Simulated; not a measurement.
## Angle-resolved view of monolayer T-TiS2, strain +3 %

Aim: the bands that angle-resolved photoemission would see on monolayer T-TiS2, strain +3 %, and the vacuum level.

Calculated with an electronic-structure code; DFT, PBEsol, plane-wave PAW, scalar-relativistic; PAW set soft_1.

### 1. Set-up

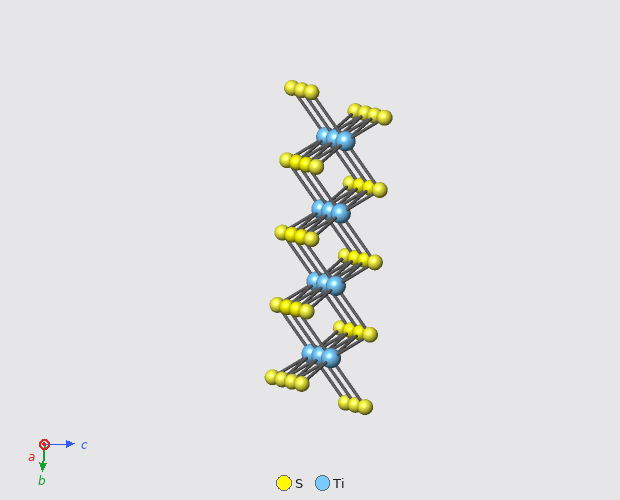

Start, viewed from the side, with the c axis across the page; sulfur yellow, titanium blue. 2×3×1 cells are drawn. Some periodic images of atoms are drawn too.

The cell holds 3 atoms: 2 S and 1 Ti. Cell: a = 3.514 Å, b = 3.514 Å, c = 17.848 Å, α = 90.0°, β = 90.0°, γ = 120.0°. It derives from TiS2. How the cell was made: sheets cut from a layered crystal; 1 sheet; biaxial strain (%): 3. Regions: L1, 1 atom (1 S); L2, 1 atom (1 Ti); L3, 1 atom (1 S). Vacuum lies along c.

### 2. Relaxation

The cut or typed positions aren't at rest, and spectra shift with geometry, so the relaxation comes first. A dispersion term is on.

File input.yaml:

```yaml
crystal:
  lattice:
    - [3.51436, 0.0, 0.0]
    - [-1.75718, 3.0435250383, 0.0]
    - [0.0, 0.0, 17.8475]
  atoms:
    - { symbol: S, position: [0.333333333, 0.666666667, 0.579773077] }
    - { symbol: Ti, position: [0.0, 0.0, 0.5] }
    - { symbol: S, position: [0.666666667, 0.333333333, 0.420226923] }
kpoints:
  mp_grid: { grid: [6, 6, 1] }
scf:
  occupations: { method: fermi_dirac, width: 0.02 }
  n_extra_bands: 8
hamiltonian:
  xc: pbesol
  pseudopotentials: { kind: paw, paw: { folder: soft_1 }, xc_functional: pbe }
  dispersion: d3bj
output:
  forces: true
  write_potential: true
  volumetric_format: []
relax:
  f_tol: 0.03
  max_steps: 45
```

Run with:

```
> dft run input.yaml --threads 4 --pin off --max-ram 11264MiB --backend cpu --events-out ev --progress --plain --runs-dir out
```

Numbers of over 12 decimals in the logs are rounded to 6 here.

The program printed:

```text
scf.n_extra_bands = 8 over 12 filled bands (N_el = 24.0): the run solves 20 bands
Engine: dft, aarch64-unknown-linux-gnu
Pseudopotentials: kind: paw
Pseudopotential: S, paw, valence charge 6, recommended cutoff 420 eV (normal), soft_1/S.paw
Pseudopotential: Ti, paw, valence charge 12, recommended cutoff 420 eV (normal), soft_1/Ti.paw
Functional definition: PBEsol
  exchange = pbesol_x
  correlation = pbesol_c
Crystal: 3 atoms, lattice volume = 190.898 Å³
Basis set: ecut = 420 eV, 3725 PW (Γ), exchange–correlation on 48×48×240 points (8 copies of the dense FFT grid, shifted against one another)
Bands: 20, of which v1, the nominal top of the filled ones, is band 12 counted from 1 (11 counted from 0)
Symmetry: 12 space group operations
Space group: P-3m1 (ITA 164), of the structure as read, at distance tolerance 5.8e-5 Å
k-points: 7 of 36
Non-local potential: S, projectors of the file, l = 0: 2, l = 1: 2, l = 2: 1
Non-local potential: Ti, projectors of the file, l = 0: 3, l = 1: 2, l = 2: 3, l = 3: 1
PAW form: soft (Blöchl's): semilocal exchange-correlation on the pseudo side does not see the compensation charge
PAW frozen core: S, regenerated for the run's functional, and the local potential with it (the file was generated under x = pbe(κ = 0.804, μ = 0.219515), c = pbe(β = 0.066725))
PAW frozen core: Ti, regenerated for the run's functional, and the local potential with it (the file was generated under x = pbe(κ = 0.804, μ = 0.219515), c = pbe(β = 0.066725))
PAW one-centre angular grid: S, 110 points (default); XC on 64 Gauss nodes
PAW one-centre angular grid: Ti, 590 points (default); XC on 64 Gauss nodes
Initial density: superposition of atomic densities (neutral atoms: chi_scale 0, normalization atom)
Initial wavefunctions: pseudopotential atomic-orbital guess
Functional: x = pbesol(κ = 0.804, μ = 0.123457), c = pbesol(β = 0.046)
SCF iter   1: F=—  HF=-4249.118034 eV  |F-HF|=—  |Δ(HF+E_count)|=         —  Δρ=4.30e-2  dr2=4.75e0  ethr=3.10e-3  ⟨swp⟩=10.0  Hψ=1033  notcnv=0
preconditioner: auto → none  [insulator: Δε(μ)=1.310 eV  Ē_g=9.734 eV  σ=0.020 eV  W_gap=1.00  n_scr=10 (ndim 8)  ℏωp=10.8 eV  f_vac=0.628  D(μ)=0.00/eV (n_scr^D=0)  ε∞_Penn≈2.2]
SCF iter   2: F=—  HF=-4251.882108 eV  |F-HF|=—  |Δ(HF+E_count)|=    2.76e0  Δρ=1.35e-1  dr2=6.64e1  ethr=3.10e-3  ⟨swp⟩=4.0  Hψ=418  notcnv=0  defer=21  recentre
preconditioner: auto → LDOS  [metal: Δε(μ)=0.030 eV  Ē_g=8.296 eV  σ=0.020 eV  W_gap=0.33  n_scr=10 (ndim 8)  ℏωp=10.8 eV  f_vac=0.637  D(μ)=8.09/eV (n_scr^D=80)  β→1.0]
SCF iter   3: F=—  HF=-4248.544064 eV  |F-HF|=—  |Δ(HF+E_count)|=    3.34e0  Δρ=3.03e-2  dr2=2.38e0  ethr=3.10e-3  ⟨swp⟩=4.0  Hψ=332  notcnv=0  defer=18
SCF iter   4: F=—  HF=-4248.075774 eV  |F-HF|=—  |Δ(HF+E_count)|=   4.68e-1  Δρ=5.65e-3  dr2=1.08e-1  ethr=3.10e-3  ⟨swp⟩=3.4  Hψ=308  notcnv=0  defer=21
SCF iter   5: F=—  HF=-4248.064024 eV  |F-HF|=—  |Δ(HF+E_count)|=   1.18e-2  Δρ=1.61e-3  dr2=6.56e-3  ethr=4.50e-4  ⟨swp⟩=2.0  Hψ=159  notcnv=0  defer=21
SCF iter   6: F=—  HF=-4248.063036 eV  |F-HF|=—  |Δ(HF+E_count)|=   9.87e-4  Δρ=4.16e-4  dr2=5.20e-4  ethr=2.73e-5  ⟨swp⟩=2.3  Hψ=235  notcnv=0  defer=21
SCF iter   7: F=-4248.063006 eV  HF=-4248.063012 eV  |F-HF|=6.15e-6  |Δ(HF+E_count)|=   2.44e-5  Δρ=7.02e-5  dr2=8.66e-6  ethr=9.38e-8  ⟨swp⟩=12.6  Hψ=1133  notcnv=0
SCF 1 converged in 7 iterations: F = -4248.063006 eV  dr2 = 8.66e-6
  greatest PAW one-centre occupation: 0.998 electrons in one spin orbital (limit 2), on the Ti atom at site 1 (counted from 0), in its partial waves of l = 0
relax step   1: F+E_penalty+E_count = -4248.06300583 eV  Δ(F+E_penalty+E_count) = +0.000e0 eV  max|allowed force component| = 8.300e-1 eV/Å  Δτ_max = 0.0000 Å  (7 SCF iters, dr2 threshold 2.25e-5 eV, accepted)
Initial density: handed on by an earlier stage of this run
Initial wavefunctions: those handed on with the density
iter 1 solved again at ethr=4.03e-4 eV; its pass at ethr=3.10e-3 eV (dr2=9.68e-2 eV) is discarded
SCF iter   1: F=—  HF=-4248.134510 eV  |F-HF|=—  |Δ(HF+E_count)|=         —  Δρ=4.76e-3  dr2=1.09e-1  ethr=4.03e-4  ⟨swp⟩=2.0  Hψ=655  notcnv=0  defer=19
eigensolver tolerance schedule calibrated: the retry pair's looser diagonalisation under-reported the residual by θ = 0.11 (0.12/decade); ethr = c·dr2/N_el runs at the constant in force after the calibration composes with the one it found (an armed cap, an earlier calibration), c = 6.7e-2
preconditioner: auto → none  [insulator: Δε(μ)=0.321 eV  Ē_g=9.076 eV  σ=0.020 eV  W_gap=1.00  n_scr=10 (ndim 8)  ℏωp=10.8 eV  f_vac=0.655  D(μ)=0.00/eV (n_scr^D=0)  ε∞_Penn≈2.4]
SCF iter   2: F=—  HF=-4248.196250 eV  |F-HF|=—  |Δ(HF+E_count)|=   6.17e-2  Δρ=1.15e-2  dr2=5.46e-1  ethr=3.04e-4  ⟨swp⟩=4.4  Hψ=364  notcnv=0  defer=19  recentre
SCF iter   3: F=—  HF=-4248.118726 eV  |F-HF|=—  |Δ(HF+E_count)|=   7.75e-2  Δρ=1.45e-3  dr2=5.43e-3  ethr=3.04e-4  ⟨swp⟩=4.6  Hψ=328  notcnv=0  defer=19
SCF iter   4: F=—  HF=-4248.117960 eV  |F-HF|=—  |Δ(HF+E_count)|=   7.66e-4  Δρ=4.56e-4  dr2=4.02e-4  ethr=1.52e-5  ⟨swp⟩=2.4  Hψ=217  notcnv=0  defer=19
SCF iter   5: F=-4248.117934 eV  HF=-4248.117937 eV  |F-HF|=2.97e-6  |Δ(HF+E_count)|=   2.33e-5  Δρ=8.07e-5  dr2=8.16e-6  ethr=1.20e-7  ⟨swp⟩=12.1  Hψ=1117  notcnv=0
SCF 2 converged in 5 iterations: F = -4248.117934 eV  dr2 = 8.16e-6
relax step   2: F+E_penalty+E_count = -4248.11793390 eV  Δ(F+E_penalty+E_count) = -5.493e-2 eV  max|allowed force component| = 3.394e-1 eV/Å  Δτ_max = 0.1066 Å  (5 SCF iters, dr2 threshold 4.31e-5 eV, accepted)
SCF iter   1: F=—  HF=-4248.129227 eV  |F-HF|=—  |Δ(HF+E_count)|=         —  Δρ=1.36e-3  dr2=9.36e-3  ethr=3.22e-4  ⟨swp⟩=3.4  Hψ=371  notcnv=0  defer=19
preconditioner: auto → none  [insulator: Δε(μ)=0.393 eV  Ē_g=9.041 eV  σ=0.020 eV  W_gap=1.00  n_scr=10 (ndim 8)  ℏωp=10.8 eV  f_vac=0.651  D(μ)=0.00/eV (n_scr^D=0)  ε∞_Penn≈2.4]
SCF iter   2: F=—  HF=-4248.135377 eV  |F-HF|=—  |Δ(HF+E_count)|=   6.15e-3  Δρ=3.81e-3  dr2=6.01e-2  ethr=3.90e-5  ⟨swp⟩=4.9  Hψ=387  notcnv=0  defer=19  recentre
SCF iter   3: F=—  HF=-4248.127896 eV  |F-HF|=—  |Δ(HF+E_count)|=   7.48e-3  Δρ=4.35e-4  dr2=6.03e-4  ethr=3.90e-5  ⟨swp⟩=3.4  Hψ=230  notcnv=0  defer=19
SCF iter   4: F=—  HF=-4248.127899 eV  |F-HF|=—  |Δ(HF+E_count)|=   3.12e-6  Δρ=1.31e-4  dr2=2.28e-5  ethr=2.51e-6  ⟨swp⟩=2.4  Hψ=166  notcnv=0  defer=19
SCF iter   5: F=-4248.127896 eV  HF=-4248.127897 eV  |F-HF|=2.87e-7  |Δ(HF+E_count)|=   2.22e-6  Δρ=2.89e-5  dr2=9.27e-7  ethr=3.00e-8  ⟨swp⟩=12.9  Hψ=1001  notcnv=0
SCF 3 converged in 5 iterations: F = -4248.127896 eV  dr2 = 9.27e-7
relax step   3: F+E_penalty+E_count = -4248.12789647 eV  Δ(F+E_penalty+E_count) = -9.963e-3 eV  max|allowed force component| = 1.322e-2 eV/Å  Δτ_max = 0.0284 Å  (5 SCF iters, dr2 threshold 7.20e-6 eV, accepted)
iter 1 solved again at ethr=3.83e-9 eV; its pass at ethr=3.10e-3 eV (dr2=9.20e-7 eV) is discarded
SCF iter   1: F=—  HF=-4248.127828 eV  |F-HF|=—  |Δ(HF+E_count)|=         —  Δρ=2.87e-5  dr2=9.20e-7  ethr=3.83e-9  ⟨swp⟩=1.0  Hψ=448  notcnv=0  defer=19
preconditioner: auto → none  [insulator: Δε(μ)=0.366 eV  Ē_g=9.032 eV  σ=0.020 eV  W_gap=1.00  n_scr=10 (ndim 8)  ℏωp=10.8 eV  f_vac=0.651  D(μ)=0.00/eV (n_scr^D=0)  ε∞_Penn≈2.4]
SCF iter   2: F=—  HF=-4248.127897 eV  |F-HF|=—  |Δ(HF+E_count)|=   6.82e-5  Δρ=1.28e-5  dr2=1.47e-7  ethr=3.83e-9  ⟨swp⟩=2.0  Hψ=159  notcnv=0  defer=19
SCF iter   3: F=-4248.127897 eV  HF=-4248.127897 eV  |F-HF|=2.41e-8  |Δ(HF+E_count)|=   1.66e-8  Δρ=4.17e-6  dr2=3.84e-8  ethr=4.17e-10  ⟨swp⟩=10.9  Hψ=860  notcnv=0
SCF 4 converged in 3 iterations: F = -4248.127897 eV  dr2 = 3.84e-8
relax step   4: F+E_penalty+E_count = -4248.12789662 eV  Δ(F+E_penalty+E_count) = -1.513e-7 eV  max|allowed force component| = 1.343e-2 eV/Å  Δτ_max = 0.0000 Å  (3 SCF iters, accepted)
NSCF: frozen V_eff on 7 k-points
the band table was solved once a step of the walk had ended and its energy, with any forces and stress, was formed, with the checks that follow a solve (1256 applications of the Hamiltonian). They found nothing against the state; the energy, forces and stress were not computed again (output.eigenvalues in the input reference)
SCF converged after 3 iterations
Free energy (F): -4248.127897 eV
Harris-Foulkes:  -4248.127897 eV  (|F-HF|=2.41e-8)
Internal energy: -4248.127891 eV  (E = F + TS)
E sigma→0 (E₀):  -4248.127894 eV
Entropy (-TS):   -0.000006 eV (-0.002 meV/atom)
Fermi energy:    -1.788791 eV
--- Per-component energies (eV) ---
  E_band       = -444.054921
  E_kinetic    = 487.705346
  E_local      = -10329.410382  (includes V_loc(G=0)·N_el)
  E_nonlocal   = 129.141601
  E_hartree    = 4883.769410
  E_xc         = -290.570470
  E_vxc        = -309.137985  (∫ρ·V_xc dr)
  E_paw        = -2199.988133  (= ΣΔE_a)
  E_vpaw       = -189.884826  (= ΣTr[D̂ρ^β])
  E_aug_tail   = -0.000077  (compensation charges beyond the density's cutoff)
  E_ewald      = 3071.544051
  E_disp       = -0.582519  (pairwise vdW)
  E_core_change = 0.263283  (= ΣΔE_core)
  E_smearing   = -0.000006  (= −TS)
  E_closure    = 0.000000  (closes the sum)
  Σ components = -4248.127897   (vs F -4248.127897, Δ=0.00e0)
--- Forces (eV/Å), atoms counted from 1 ---
  atom   1  S     -0.00000000     0.00000000     0.01343479
  atom   2  Ti     0.00000000     0.00000000     0.00000000
  atom   3  S      0.00000000    -0.00000000    -0.01343479
  max |Σ_I F_I| component: 7.89e-31 eV/Å
--- Band table (eV; the first three rows and the last of 7) ---
  k-point 0: bands = [... 8 lower, -4.8579, -2.9041, -1.9674, -1.9674, -1.5105, -1.5105, -0.6010, 1.8402, ... 4 higher]
  k-point 1: bands = [... 8 lower, -4.7362, -3.6433, -2.8143, -2.4948, -1.3088, -0.7403, -0.2881, 1.0687, ... 4 higher]
  k-point 2: bands = [... 8 lower, -4.8140, -4.5845, -3.3725, -2.9846, -1.4963, -0.5072, -0.1965, 1.3966, ... 4 higher]
  k-point 6: bands = [... 8 lower, -5.7980, -4.2434, -4.0246, -4.0246, -1.0412, -0.3294, -0.3294, 1.3057, ... 4 higher]
--- Relaxed structure (4 steps of the walk, 4 accepted, 0 SCFs on fresh bases) ---
  F+E_penalty+E_count = -4248.12789662 eV   max|allowed force component| = 1.343e-2 eV/Å
  atoms:
    - { symbol: S, position: [0.333333, 0.666667, 0.575392] }
    - { symbol: Ti, position: [0, 0, 0.5] }
    - { symbol: S, position: [0.666667, 0.333333, 0.424608] }
```

It took 1.5 s on 4 threads of Arm Neoverse V2, shared host; peak memory 0.41 GiB; 5.1 s of CPU time.

Step by step:

```
step  energy less that of the first step (eV)  largest force component (eV/Å)
   1                                   0.0000                          0.8299
   2                                  -0.0549                          0.3394
   3                                  -0.0649                          0.0132
   4                                  -0.0649                          0.0134
```

The run keeps the 12 symmetry operations that it works with, so distortions that break them were not tested.

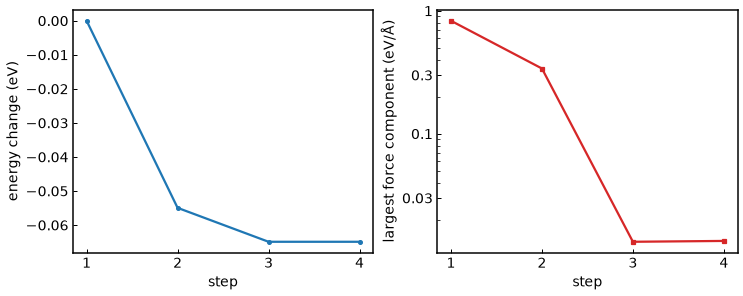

Energy and largest force along the relaxation.

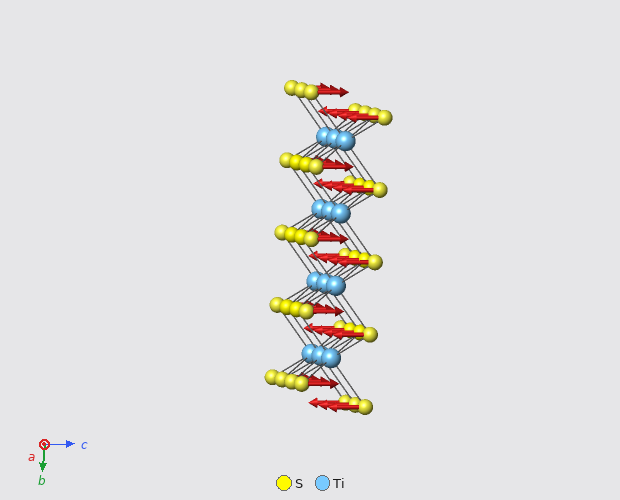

Displacements in the relaxation, exaggerated; the longest in the cell stands for 0.08 Å. 2×3×1 cells are drawn. Some periodic images of atoms are drawn too.

The atoms that moved most (Å):

```
atom     dx     dy      dz  length
  S1  0.000  0.000  -0.078   0.078
  S3  0.000  0.000   0.078   0.078
```

Final coordinates:

```xyz
3
Lattice="3.5144 0.0000 0.0000 -1.7572 3.0435 0.0000 0.0000 0.0000 17.8475" Properties=species:S:1:pos:R:3
S     0.0000    2.0290   10.2693
Ti    0.0000    0.0000    8.9238
S     1.7572    1.0145    7.5782
```

A gap read on the k-mesh alone can miss the band edges.

Numbers from this step:

- free energy: -4248.1279 eV
- Fermi energy: -1.789 eV
- symmetry operations: 12
- gap on the k-mesh: 0.3656 eV
- ionisation potential, upper face: 6.063 eV
- upper vacuum level less the lowest empty level (Kohn–Sham affinity): 5.698 eV
- ionisation potential, lower face: 6.063 eV

The relaxation ends 22 meV an atom lower, with a largest force component of 0.013 eV/Å.

### 3. Layer-resolved bands, DOS and potential

The main run: bands along the zone's path, the projected DOS and the planar potential.

File input.yaml:

```yaml
crystal:
  lattice:
    - [3.5143600001, 0.0, 0.0]
    - [-1.7571800001, 3.0435250382, 0.0]
    - [0.0, 0.0, 17.8475]
  atoms:
    - { symbol: S, position: [0.3333333333, 0.6666666667, 0.5753924341] }
    - { symbol: Ti, position: [0.0, 0.0, 0.5] }
    - { symbol: S, position: [0.6666666667, 0.3333333333, 0.4246075659] }
kpoints:
  mp_grid: { grid: [12, 12, 1] }
scf:
  occupations: { method: fermi_dirac, width: 0.02 }
  n_extra_bands: 8
hamiltonian:
  xc: pbesol
  pseudopotentials: { kind: paw, paw: { folder: soft_1 }, xc_functional: pbe }
output:
  forces: true
  write_potential: true
  volumetric_format: []
  dos:
    projected: true
    de: 0.05
    e_range: [-30, 12]
    method: { smearing: { sigma: 0.12, scheme: gaussian } }
  eigenstates:
    kpoints:
      - [0.33333333, 0.33333333, 0.0]
      - [0.31666667, 0.31666667, 0.0]
      - [0.3, 0.3, 0.0]
      - [0.28333333, 0.28333333, 0.0]
      - [0.26666667, 0.26666667, 0.0]
      - [0.25, 0.25, 0.0]
      # [... 40 more points ...]
      - [0.36666667, 0.26666667, 0.0]
      - [0.35, 0.3, 0.0]
    e_range: [-8.0, 6.0]
    unfold:
      supercell_matrix: [[1, 0, 0], [0, 1, 0], [0, 0, 1]]
      layers:
        axis: 3
        edges: [0.200487, 0.443455, 0.466382, 0.533618, 0.556544, 0.799513]
```

The program printed:

```text
[...]
Crystal: 3 atoms, lattice volume = 190.898 Å³
Basis set: ecut = 420 eV, 3725 PW (Γ), exchange–correlation on 48×48×240 points (8 copies of the dense FFT grid, shifted against one another)
Bands: 20, of which v1, the nominal top of the filled ones, is band 12 counted from 1 (11 counted from 0)
Symmetry: 12 space group operations
[...]
k-points: 19 of 144
[...]
SCF iter   1: F=—  HF=-4248.595059 eV  |F-HF|=—  |Δ(HF+E_count)|=         —  Δρ=4.18e-2  dr2=4.37e0  ethr=3.10e-3  ⟨swp⟩=10.5  Hψ=2941  notcnv=0
[...]
SCF iter   8: F=-4247.566001 eV  HF=-4247.566001 eV  |F-HF|=1.14e-7  |Δ(HF+E_count)|=   5.27e-8  Δρ=5.00e-6  dr2=4.42e-8  ethr=4.17e-10  ⟨swp⟩=20.0  Hψ=3877  notcnv=0
SCF 1 converged in 8 iterations: F = -4247.566001 eV  dr2 = 4.42e-8
[...]
NSCF: frozen V_eff on 48 k-points
WARN: The input density's exchange-correlation potential varies sharply where the density is thin. Do not read a vacuum level from v_tot or v_xc, or from such a field of the output density. On a cell that repeats whose density bears no net charge and no dipole along the vacuum's axis use v_es (v_loc + v_h of the components); under efield.dipole_correction with no amplitude use v_es + v_field, which holds any external [...]
SCF converged after 8 iterations
Free energy (F): -4247.566001 eV
[...]
Internal energy: -4247.566000 eV  (E = F + TS)
E sigma→0 (E₀):  -4247.566001 eV
Entropy (-TS):   -0.000001 eV (-0.000 meV/atom)
Fermi energy:    -1.789510 eV
[...]
--- Forces (eV/Å), atoms counted from 1 ---
  atom   1  S      0.00000000     0.00000000     0.06337271
  atom   2  Ti     0.00000000     0.00000000     0.00000000
  atom   3  S     -0.00000000    -0.00000000    -0.06337271
  max |Σ_I F_I| component: 9.25e-18 eV/Å
--- Band table (eV; the first three rows and the last of 19) ---
  k-point 0: bands = [... 8 lower, -4.8560, -2.9097, -1.9760, -1.9760, -1.4935, -1.4935, -0.5843, 1.8465, ... 4 higher]
  k-point 1: bands = [... 8 lower, -4.8221, -2.7460, -2.6090, -2.3435, -1.3045, -1.1392, -0.4699, 1.5320, ... 4 higher]
  k-point 2: bands = [... 8 lower, -4.7347, -3.6459, -2.8157, -2.5007, -1.2948, -0.7297, -0.2731, 1.0778, ... 4 higher]
  k-point 18: bands = [... 8 lower, -5.8019, -4.2492, -4.0252, -4.0252, -1.0211, -0.3149, -0.3149, 1.3184, ... 4 higher]
```

Wall time 3 s (4 threads); peak memory 0.47 GiB.

The column dr2 measures how far the density is from self-consistency, as an energy; F and HF (Harris–Foulkes) agree once it is small.

Numbers from this step:

```yaml
free_energy: -4247.5660 eV
fermi_energy: -1.790 eV
gap_on_the_k_mesh: 0.3878 eV
zero_of_energy: valence-band maximum
share_of_occupied_states_in_no_projected_shell: 0.0094 of the occupied states in the window
ionisation_potential_upper_face: 6.072 eV
upper_vacuum_level_less_the_lowest_empty_level_kohn_sham_affinity: 5.684 eV
ionisation_potential_lower_face: 6.072 eV
```

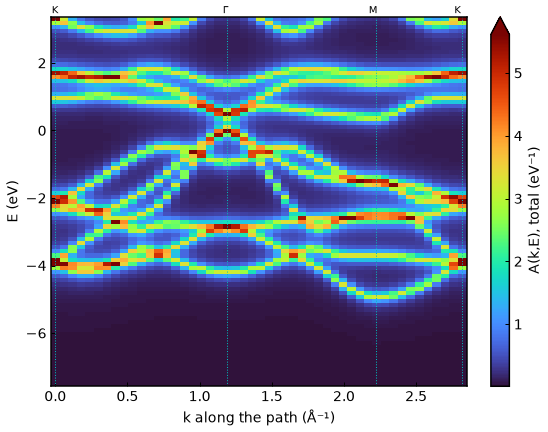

A(k,E), total over k along the path and E. Zero: valence-band maximum.

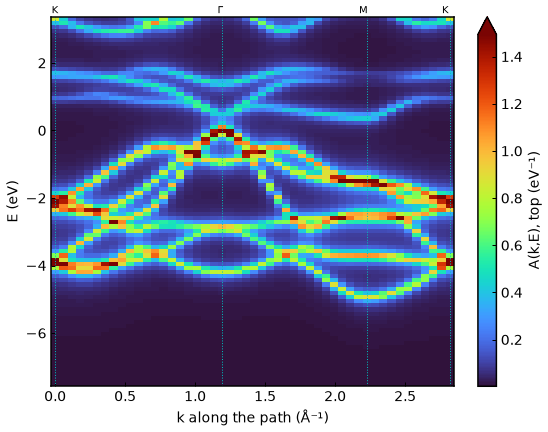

A(k,E), top over k along the path and E. Zero: valence-band maximum.

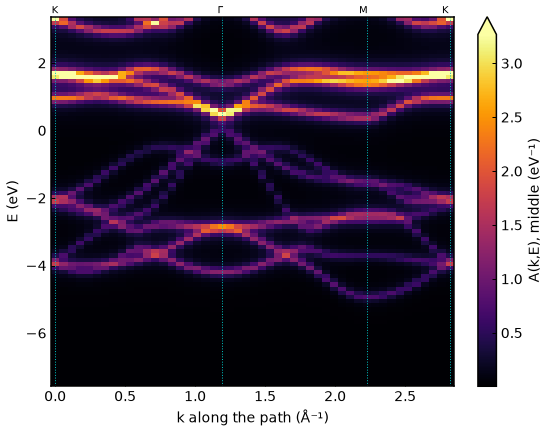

A(k,E), middle over k along the path and E. Zero: valence-band maximum.

[end of part 1 of 2]

[Logs are printed without paths, hosts, clocks, repeated set-up lines and the standing remarks that a program may print on its own settings, such as how far it seeks lower states.]

[Hosts, paths, dates, database ids (printed as entryN), source tags and the programs' standing remarks are cut or masked in the printed files.]

[Maps of the electrostatic potential energy from the program leave out the sawtooth potential of an applied field or a dipole correction, so their vacuum need not be flat; work functions include it.]
